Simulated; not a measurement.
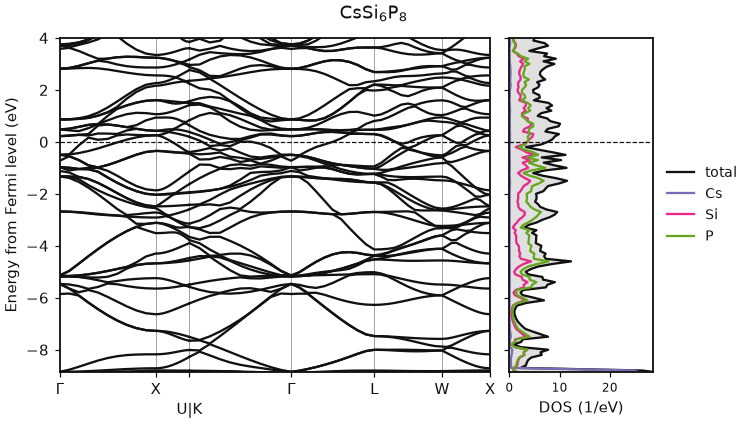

Band structure and density of states. Energies are counted from the Fermi level. The partial curves are projected on Löwdin-orthogonalised atomic shells.

Question: What lattice type does the k path imply?

Answer: A face-centred cubic lattice: the path Γ–X–U|K–Γ–L–W–X runs through the special points of its Brillouin zone.

System: CsSi6P8, space group Fm-3m (No. 225), 15 atoms in the cell.

Space group Fm-3m (No. 225). a = 10.995 Å, b = 10.995 Å, c = 10.995 Å, α = 90.00°, β = 90.00°, γ = 90.00°
```tsv
atom	site	symmetry	x	y	z
Cs	4b	m-3m	0.5000	0.0000	0.0000
Si	24d	m.mm	0.2500	0.0000	0.7500
P	32f	.3m	0.1342	0.3658	0.6342
```

Level of theory: DFT PBE, scalar-relativistic, plane waves, PAW, no spin polarisation, 6×6×6 k mesh, 420 eV cutoff, Gaussian smearing of 0.1 eV.

Question: Is there a gap at the Fermi level?

Answer: A metal: bands cross the Fermi level along this path.

Question: Which levels at Γ lie nearest to the Fermi level?

Answer: At Γ the nearest levels lie 0.50 eV below and 0.22 eV above the Fermi level.

Question: What is the density of states at the Fermi level?

Answer: The density of states at the Fermi level isn't well fixed here: it changes fast, and within 0.3 eV it runs from 3.3 to 9.9 per eV and cell.

The structure is an invented one, so it need not be a known or stable phase.

Time and hardware: the PBE single point behind this (15 atoms in its input) took 3.7 min of wall time on one thread of Intel Xeon at 2.5 GHz (Skylake/Cascade Lake), with a peak memory of 1.1 GiB. The command was `dft run input.yaml --threads 1 --pin off --max-ram 2560MiB --backend cpu --events-out ev --progress --plain --runs-dir out`. The host was shared, and the program was a development build.
